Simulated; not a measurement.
# Cost against accuracy in the optics of TiSe2 (model structure)

How far do the settings move the optical read-outs of TiSe2 (model structure)? The cell was made here by substitution or stacking, whether or not such a phase is known.

Main program and level: unnamed code; DFT, PBE, plane-wave PAW, default files, scalar-relativistic, independent-particle optical response without local fields.

**1. Set-up**

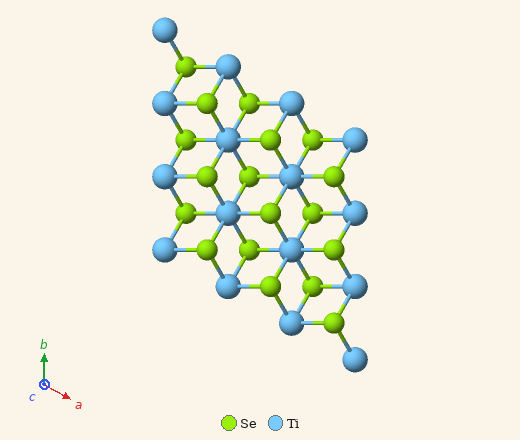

The starting structure, seen from above (selenium green, titanium blue). 3×3×1 cells are drawn. Some periodic images of atoms are drawn too.

The cell holds 3 atoms: 2 Se and 1 Ti. Cell: a = 3.676 Å, b = 3.676 Å, c = 29.815 Å, α = 90.0°, β = 90.0°, γ = 120.0°. All S replaced by Se in a single layer of TiS2. Vacuum lies along c. The height across the vacuum is the one that the program set for its solve, not the one typed.

**2. Relaxation**

The structure was built or cut out here, so it is relaxed before any spectrum is computed.

This step: DFT, PBE, plane-wave PAW, default files, scalar-relativistic, relaxation.

input.yaml

```yaml
crystal:
  lattice:
    - [3.67572825, 0.0, 0.0]
    - [-1.83786413, 3.18327404, 0.0]
    - [0.0, 0.0, 18.80316428]
  atoms:
    - { symbol: Se, position: [0.66666667, 0.33333333, 0.57997908] }
    - { symbol: Se, position: [0.33333333, 0.66666667, 0.42002092] }
    - { symbol: Ti, position: [0.0, 0.0, 0.50009908] }
  periodic: [true, true, false]
kpoints:
  mp_grid: { grid: [8, 8, 1] }
scf:
  occupations: { method: fermi_dirac, width: 0.05 }
hamiltonian:
  xc: pbe
  pseudopotentials: { kind: paw }
output:
  forces: true
  stress: true
relax:
  f_tol: 0.02
  max_steps: 50
  cell: {}
```

The run is started by

```console
$ dft run input.yaml --threads 4 --pin off --max-ram 8192MiB --backend cpu --events-out ev --progress --plain --runs-dir out
```

Numbers of over 12 decimals in the logs are rounded to 6 here.

Log:

```text
[...]
F+E_penalty+E_count = -13441.19444450 eV   max|allowed force component| = 2.885e-3 eV/Å   (the final SCF, on the basis selected at the relaxed cell)
  cell:  # Å, volume = 323.5086 Å³
    - [3.539623, 2.7798601039287266e-9, 0]
    - [-1.769811, 3.065403, 0]
    - [0, 0, 29.815439]
  atoms:
    - { symbol: Se, position: [0.666667, 0.333333, 0.367285] }
    - { symbol: Se, position: [0.333333, 0.666667, 0.263409] }
    - { symbol: Ti, position: [0, 0, 0.315347] }
[key lines of the parts left out:]
SCF converged after 7 iterations
Free energy (F): -13441.194444 eV
Fermi energy:    -5.373122 eV
P = ½ c Tr σ = -0.0044 N/m
```

It took 12 s on 4 threads of Arm Neoverse V2, shared host; peak memory 0.6 GiB.

With the open boundary the program solves in a cell lengthened to 29.8 Å along the normal; volumes below are of that cell.

The steps of the relaxation:

```csv
step,energy less that of the first step (eV),largest force component (eV/Å),volume (Å³)
1,0.0000,0.1060,348.87
2,-0.0742,0.1116,327.94
3,-0.0694,0.3118,322.66
4,-0.0776,0.0114,325.34
5,-0.0781,0.0031,323.51
6*,-0.0777,0.0029,323.51
```

Relaxation steps marked * repeat the geometry before them on a plane-wave basis chosen anew for their cell, so energy and pressure can jump there. Relaxation step 3 was tried and not accepted.

Forces are held to the 6 operations that the run works with; a distortion that breaks them can't arise in this run.

```csv
cell as run,before,after,change
a (Å),3.676,3.540,-3.7 %
b (Å),3.676,3.540,-3.7 %
```

The atoms that moved most (Å, along periodic axes as changes of fractional coordinates times the final cell, across vacuum about the mean position):

```csv
atom,dx,dy,dz,length
Se1,0.000,0.000,0.045,0.045
Se2,0.000,0.000,-0.044,0.044
```

The relaxed structure:

```xyz
3
Lattice="3.5396 0.0000 0.0000 -1.7698 3.0654 0.0000 0.0000 0.0000 29.8154" Properties=species:S:1:pos:R:3
Se    1.7698    1.0218   10.9507
Se    0.0000    2.0436    7.8537
Ti    0.0000    0.0000    9.4022
```

The relaxation ends with a largest force component of 0.0029 eV/Å.

**3. Spectrum**

The spectrum is a sum over vertical transitions between filled and empty bands at the fixed density, so many empty bands are needed.

This step: DFT, PBE, plane-wave PAW, default files, scalar-relativistic, independent-particle optical response without local fields.

input.yaml

```yaml
crystal:
  lattice:
    - [3.5396227094, 2.8e-09, 0.0]
    - [-1.7698113571, 3.0654031847, 0.0]
    - [0.0, 0.0, 18.1]
  atoms:
    - { symbol: Se, position: [0.6666666667, 0.3333333333, 0.5855549713] }
    - { symbol: Se, position: [0.3333333333, 0.6666666667, 0.4144450287] }
    - { symbol: Ti, position: [0.0, 0.0, 0.49999977] }
kpoints:
  mp_grid: { grid: [11, 11, 1] }
scf:
  occupations: { method: fermi_dirac, width: 0.1 }
hamiltonian:
  xc: pbe
  pseudopotentials: { kind: paw }
output:
  optics:
    e_range: [0, 12]
    de: 0.05
    sigma: 0.05
    drude_damping: 0.05
    nscf_kmesh: { grid: [21, 21, 1] }
    bands: { spectra_wanted_up_to: 12 }
```

Log:

```text
[...]
Crystal: 3 atoms, lattice volume = 196.392 Å³
Basis set: ecut = 420 eV, 3775 PW (Γ)
Bands: 27, of which v1, the nominal top of the filled ones, is band 22 counted from 1 (21 counted from 0)
[...]
k-points: 16 of 121
[...]
SCF 1 converged in 9 iterations: F = -13441.202741 eV  dr2 = 1.79e-12
[...]
SCF converged after 9 iterations
Free energy (F): -13441.202741 eV
[...]
Fermi energy:    -0.441457 eV
[...]
(head of the table of spectra)
# intraband_term = drude
# n_periodic_directions = 2
# eps1_interband_at_0(xx yy zz xy xz yz) = 22.500234 22.500234 3.817455 -0.000000 0.000000 -0.000000
# eps1_interband_at_0_completed(xx yy zz) = 22.520865 22.520865 3.837228
# k_sum = mesh_cells
# eps2_relative_error = 0.0067
# drude_weight_relative_error = 0.0111
# eps1_interband_at_0_relative_error = 0.0154
# f_sum_interband_n_eff(xx yy zz) = 18.616518 18.616518 19.086441
# f_sum_interband_n_eff_momentum_only(xx yy zz) = 16.524393 16.524393 16.970082
# fermi_ev = -0.425083
# fermi_mp_grid = 21 21 1
# fermi_mp_shift = 0 0 0
# occupation_method = fermi_dirac
# smearing_width_ev = 1e-1
# drude_damping_ev = 5e-2
# drude_plasma_energy_squared_ev2(xx yy zz xy xz yz) = 2.749961 2.749961 0.000000 -0.000000 0.000000 0.000000
# drude_plasma_energy_ev(xx yy zz) = 1.658301 1.658301 0.000000
# f_sum_intraband_n_eff(xx yy zz) = 0.391683 0.391683 0.000000
# f_sum_n_eff(xx yy zz) = 19.008201 19.008201 19.086441 of n_electrons = 44.000000
```

Run time: 47 s. Hardware: 4 threads; peak memory 1.4 GiB.

Read-outs, printed or worked out from the files:

| Property | Result |
| --- | --- |
| strongest absorbance peak | 1.166 eV |
| peak absorbance | 21.46 % |
| bands summed | 59 |
| spectra valid up to | 18.32 eV |
| program's estimate of the k-sum error in Im epsilon | 0.67 % |
| electrons in the f-sum | 19.01 |

The absorbance of the free sheet, E ∥ x or y has structure finer than the step of the table below, so its rows give means over 1 eV, whole bins alone (the curve runs from 0.3 to 12 eV). Peaks (eV: height): 1.1: 21.2, 3.5: 18.9, 4.7: 14.9, 5.3: 11.1, 7.5: 8.61, 9.5: 16.2, 11.8: 11.2.

Table of absorbance of the free sheet, E ∥ x or y by photon energy; means over each step:

```csv
photon energy (eV),"absorbance of the free sheet, E ∥ x or y (%)"
1,8.21
2,3.93
3,7.38
4,13.2
5,9.88
6,4.23
7,4.75
8,8.36
9,12.1
10,13.1
11,9.65
```

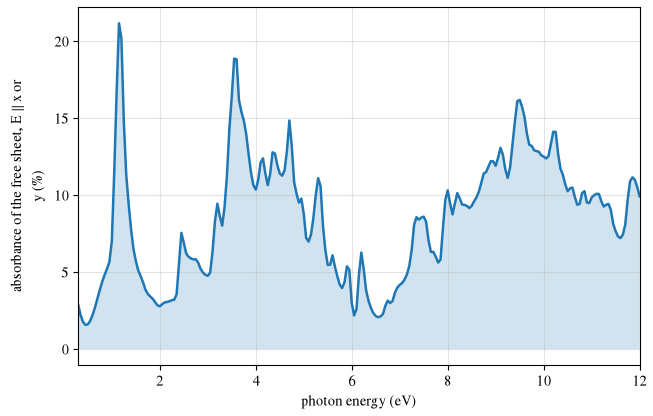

Absorbance of the free sheet, E ∥ x or y against photon energy.

**4. Functional LDA**

Another local or semilocal functional on the same cell shows how much of the result is the choice of functional.

This step: DFT, LDA, plane-wave PAW, default files, scalar-relativistic, independent-particle optical response without local fields.

input.yaml: that of step 3 with these lines changed.

```diff
@@ -14,3 +14,3 @@
 hamiltonian:
-  xc: pbe
+  xc: lda
   pseudopotentials: { kind: paw }
```

Log:

```text
[...]
Crystal: 3 atoms, lattice volume = 196.392 Å³
Basis set: ecut = 420 eV, 3775 PW (Γ)
Bands: 27, of which v1, the nominal top of the filled ones, is band 22 counted from 1 (21 counted from 0)
[...]
k-points: 16 of 121
[...]
SCF 1 converged in 9 iterations: F = -13220.028149 eV  dr2 = 3.13e-12
[...]
SCF converged after 9 iterations
Free energy (F): -13220.028149 eV
[...]
Fermi energy:    -0.736798 eV
[...]
(head of the table of spectra)
# intraband_term = drude
# n_periodic_directions = 2
[...]
# eps1_interband_at_0_completed(xx yy zz) = 22.848504 22.848504 3.904038
# k_sum = mesh_cells
# eps2_relative_error = 0.0068
# drude_weight_relative_error = 0.0100
# eps1_interband_at_0_relative_error = 0.0045
# f_sum_interband_n_eff(xx yy zz) = 18.569335 18.569335 19.063344
# f_sum_interband_n_eff_momentum_only(xx yy zz) = 16.517568 16.517568 16.990385
# fermi_ev = -0.720638
# fermi_mp_grid = 21 21 1
# fermi_mp_shift = 0 0 0
# occupation_method = fermi_dirac
# smearing_width_ev = 1e-1
# drude_damping_ev = 5e-2
[...]
# drude_plasma_energy_ev(xx yy zz) = 1.709036 1.709036 0.000000
# f_sum_intraband_n_eff(xx yy zz) = 0.416017 0.416017 0.000000
# f_sum_n_eff(xx yy zz) = 18.985352 18.985352 19.063344 of n_electrons = 44.000000
```

Wall time 46 s (4 threads); peak memory 1.4 GiB.

Numbers from this step:

```
strongest absorbance peak                           : 1.110 eV
peak absorbance                                     : 21.48 %
spectra valid up to                                 : 18.53 eV
program's estimate of the k-sum error in Im epsilon : 0.68 %
electrons in the f-sum                              : 18.99
```

The absorbance of the free sheet has structure finer than the step of the table below, so its rows give means over 1 eV, whole bins alone (the curve runs from 0.3 to 12 eV). Peaks (eV: height): base run 1.1: 21.2, 3.5: 18.9, 4.7: 14.9, 5.3: 11.1, 7.5: 8.61, 9.5: 16.2, 11.8: 11.2; functional LDA 1.1: 21.3, 3.5: 17.2, 4.7: 13.9, 5.3: 11.7, 7.3: 9.72, 9.4: 16.0, 11.8: 10.8.

The runs together. Absorbance of the free sheet against photon energy; means over each step:

```csv
photon energy (eV),base run (%),functional LDA (%)
1,8.21,8.39
2,3.93,4.13
3,7.38,7.91
4,13.2,12.8
5,9.88,9.83
6,4.23,4.19
7,4.75,5.21
8,8.36,8.77
9,12.1,12.1
10,13.1,12.5
11,9.65,9.36
```

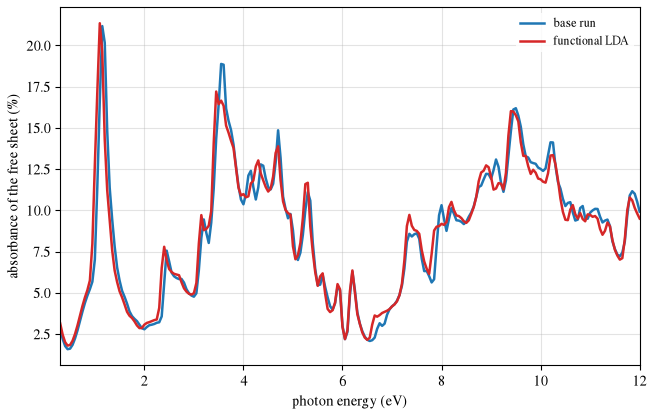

Absorbance of the free sheet against photon energy.

The strongest peak goes from 1.17 to 1.11 eV, at about the same cost.

**5. Uniaxial strain, x -2.0 %**

How does the response follow a deformation of the cell?

This step: DFT, PBE, plane-wave PAW, default files, scalar-relativistic, independent-particle optical response without local fields.

input.yaml

```yaml
crystal:
  lattice:
    - [3.4688302552, 2.8e-09, 0.0]
    - [-1.73441513, 3.0654031847, 0.0]
    - [0.0, 0.0, 18.1]
  atoms:
    - { symbol: Se, position: [0.6666666667, 0.3333333333, 0.5855549713] }
    - { symbol: Se, position: [0.3333333333, 0.6666666667, 0.4144450287] }
    - { symbol: Ti, position: [0.0, 0.0, 0.49999977] }
kpoints:
  mp_grid: { grid: [12, 12, 1] }
scf:
  occupations: { method: fermi_dirac, width: 0.1 }
hamiltonian:
  xc: pbe
  pseudopotentials: { kind: paw }
output:
  optics:
    e_range: [0, 12]
    de: 0.05
    sigma: 0.05
    drude_damping: 0.05
    nscf_kmesh: { grid: [20, 20, 1] }
    bands: { spectra_wanted_up_to: 12 }
```

Log:

```text
[...]
Crystal: 3 atoms, lattice volume = 192.464 Å³
Basis set: ecut = 420 eV, 3739 PW (Γ)
Bands: 27, of which v1, the nominal top of the filled ones, is band 22 counted from 1 (21 counted from 0)
[...]
k-points: 43 of 144
[...]
SCF 1 converged in 9 iterations: F = -13441.191511 eV  dr2 = 2.37e-12
[...]
SCF converged after 9 iterations
Free energy (F): -13441.191511 eV
[...]
Fermi energy:    -0.309524 eV
[...]
(head of the table of spectra)
# intraband_term = drude
# n_periodic_directions = 2
[...]
# eps1_interband_at_0_completed(xx yy zz) = 23.527603 21.564278 3.858213
# k_sum = mesh_cells
# eps2_relative_error = 0.0015
# drude_weight_relative_error = 0.0044
# eps1_interband_at_0_relative_error = 0.0037
# f_sum_interband_n_eff(xx yy zz) = 18.579716 18.603745 19.118952
# f_sum_interband_n_eff_momentum_only(xx yy zz) = 16.477335 16.508995 16.991660
# fermi_ev = -0.296310
# fermi_mp_grid = 20 20 1
# fermi_mp_shift = 0 0 0
# occupation_method = fermi_dirac
# smearing_width_ev = 1e-1
# drude_damping_ev = 5e-2
[...]
# drude_plasma_energy_ev(xx yy zz) = 1.815200 1.743427 0.000000
# f_sum_intraband_n_eff(xx yy zz) = 0.459922 0.424270 0.000000
# f_sum_n_eff(xx yy zz) = 19.039638 19.028015 19.118952 of n_electrons = 44.000000
```

It took 93 s on 4 threads; peak memory 2.2 GiB; 6 min of CPU time.

Numbers from this step:

| Item | Value |
| --- | --- |
| strongest absorbance peak | 3.693 eV |
| peak absorbance | 20.51 % |
| spectra valid up to | 18.45 eV |
| program's estimate of the k-sum error in Im epsilon | 0.15 % |
| electrons in the f-sum | 19.04 |

The atoms keep their fractional positions in the strained cell; they aren't relaxed.

The strongest peak, at 1.17 eV before, now lies at 3.69 eV, at 2.0 times the base run's time.

**6. One more variant**

In this try the input is made faulty on purpose, to show what that does.

input.yaml

```yaml
crystal:
  lattice:
    - [3.5396227094, 2.8e-09, 0.0]
    - [-1.7698113571, 3.0654031847, 0.0]
    - [0.0, 0.0, 18.1]
  atoms:
    - { symbol: Se, position: [0.6666666667, 0.3333333333, 0.5855549713] }
    - { symbol: Se, position: [0.3333333333, 0.6666666667, 0.4144450287] }
    - { symbol: Ti, position: [0.0, 0.0, 0.49999977] }
kpoints:
  mp_grid: { grid: [11, 11, 1] }
scf:
  occupations: { method: fermi_dirac, width: 0.1 }
  max_iter: 60
hamiltonian:
  xc: pbe
  pseudopotentials: { kind: paw }
output:
  optics:
    e_range: [0, 12]
    de: 0.05
    sigma: 0.05
    drude_damping: 0.05
    nscf_kmesh: { grid: [21, 21, 1] }
    bands: { spectra_wanted_up_to: 12 }
basis:
  ecutwfc: 90
```

Log:

```text
Warning: the atoms were moved onto the symmetric positions of the space group found under crystal.symmetry.tolerance 1.0e-5 (fractional; no operation is sought that the atoms, as they stand in a round, miss by more than twice it, and no atom is moved by as much as it), and the run uses the moved positions. Before a round's move an operation carried an atom to 5.55e-6 Å from where it should land, the largest such dist [...]
Warning: basis.ecutwfc = 90 eV is below the records' recommended 420 eV, and the density's cutoff is lower with it unless basis.ecutrho_ratio is high enough to keep the records' density cutoff: compare with a run at a higher cutoff
Warning: basis.ecutrho_ratio 4 (ecutrho = 360 eV, dense FFT grid 12×12×60): the grid does not resolve the core-correction charge of Ti (measure 0.76 e/Å^2.5), Se (0.34); warned from 0.08. The energy and each atom's force then go with where the atoms sit on the grid: [figures from the program's tests cut] If this deck is also warned that a cutoff or its ratio is below what is recommended, mend that before anything bel [...]
[...]
Crystal: 3 atoms, lattice volume = 196.392 Å³
Basis set: ecut = 90 eV, 383 PW (Γ)
Bands: 27, of which v1, the nominal top of the filled ones, is band 22 counted from 1 (21 counted from 0)
Symmetry: 12 space group operations
[...]
k-points: 16 of 121
[...]
SCF iter   1: F=—  HF=-13131.865671 eV  |F-HF|=—  |Δ(HF+E_count)|=         —  Δρ=2.91e-1  dr2=1.11e2  ethr=1.77e-3  ⟨swp⟩=6.5  Hψ=2075  notcnv=0
[...]
SCF iter  11: F=-12989.175699 eV  HF=-12989.175699 eV  |F-HF|=2.73e-11  |Δ(HF+E_count)|=   1.78e-9  Δρ=2.80e-8  dr2=3.20e-12  ethr=1.00e-12  ⟨swp⟩=9.5  Hψ=2457  notcnv=0
SCF 1 converged in 11 iterations: F = -12989.175699 eV  dr2 = 3.20e-12
[...]
NSCF: frozen V_eff on 48 k-points
[...]
output.optics: what the bands over the 49 summed would add to eps1, eps2 and the energy-loss function is held between a lower and an upper bound (4 Lanczos steps). eps1, eps2 and their loss function (loss_summed_bands) are given on every row as the summed bands alone make them. Along an axis, on a row where the two bounds hold the loss function to about 1 % of the greater of itself and 0.5 % of |1/eps|, its cell (loss_completed) is given, with the completed eps1 and eps2 that it is formed of (a cell that is left empty reads nan in the table and null in the record). The two bounds hold it so along every axis on all 241 rows up to 12.000 eV. [rest of the remark cut]
SCF converged after 11 iterations
Free energy (F): -12989.175699 eV
[...]
Internal energy: -12989.175684 eV  (E = F + TS)
E sigma→0 (E₀):  -12989.175692 eV
Entropy (-TS):   -0.000015 eV (-0.005 meV/atom)
Fermi energy:    -5.575022 eV
[...]
--- Band table (eV; the first three rows and the last of 16) ---
  k-point 0: bands = [... 18 lower, -8.7299, -7.0996, -6.5166, -6.5166, -4.1839, -4.1839, -3.3389, -1.4509, ... 1 higher]
  k-point 1: bands = [... 18 lower, -8.7879, -7.1544, -7.0023, -6.6558, -4.4488, -4.1651, -2.8894, -1.1904, ... 1 higher]
  k-point 2: bands = [... 18 lower, -8.6127, -7.9929, -7.0535, -6.8490, -4.2957, -3.5598, -2.6490, -1.1174, ... 1 higher]
  k-point 15: bands = [... 18 lower, -9.4765, -8.4733, -8.4180, -7.9933, -3.2804, -2.3106, -2.2805, -0.3768, ... 1 higher]
```

It took 8.5 s on 4 threads; peak memory 0.71 GiB.

In the SCF lines HF is the Harris–Foulkes energy and dr2 the Hartree energy of the density residual, in eV; the loop may stop once dr2 is under the threshold and the program's other checks hold. Hψ counts applications of the Hamiltonian.

The run finished. A setting was moved off its sound value on purpose, so it serves as a test and not as the result.

The fault put into the input: a cutoff far too low (basis = {"ecutwfc": 90}).

The cure is to go back to the base run's input.

The strongest peak, at 1.17 eV before, now lies at 2.82 eV, in 18 % of the base run's time.

The absorbance of the free sheet has structure finer than the step of the table below, so its rows give means over 0.5 eV, whole bins alone (the curve runs from 0.3 to 12 eV). Peaks (eV: height): sound run 1.15: 21.2, 3.55: 18.9, 4.70: 14.9, 5.30: 11.1, 7.50: 8.61, 9.50: 16.2, 11.85: 11.2; this run 2.80: 18.4, 5.75: 10.9, 6.40: 11.5, 7.25: 13.1, 7.90: 11.7, 9.95: 10.5, 11.90: 9.96.

The runs together. Table of absorbance of the free sheet by photon energy; means over each step:

```csv
photon energy (eV),sound run (%),this run (%)
1.0,10.6,0
1.5,6.82,0
2.0,3.09,0.382
2.5,5.53,5.42
3.0,6.18,13.9
3.5,14.0,6.25
4.0,11.9,3.78
4.5,12.3,3.89
5.0,9.08,6.00
5.5,7.04,8.10
6.0,4.25,9.36
6.5,2.76,10.2
7.0,4.19,11.5
7.5,7.65,11.4
8.0,8.51,9.55
8.5,9.77,5.40
9.0,12.1,4.38
9.5,14.2,4.43
10.0,13.0,8.15
10.5,10.9,5.52
11.0,9.84,4.60
11.5,8.32,6.20
```

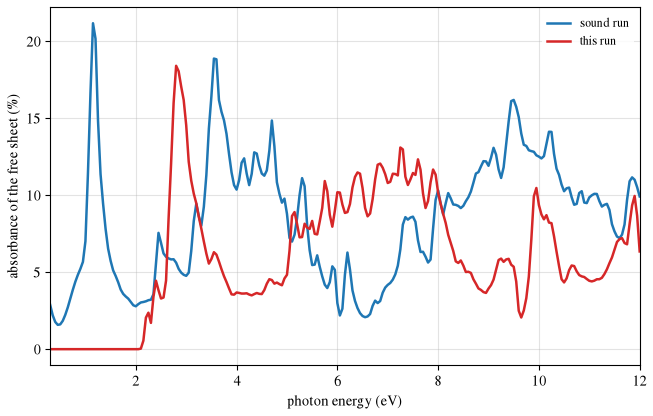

Absorbance of the free sheet, plotted against photon energy.

(Continued in part 2 of 2.)

[Logs are printed without paths, hosts, clocks, repeated set-up lines and the standing remarks that a program may print on its own settings, such as how far it seeks lower states.]

[Hosts, paths, dates, database ids (printed as entryN), source tags and the programs' standing remarks are cut or masked in the printed files.]
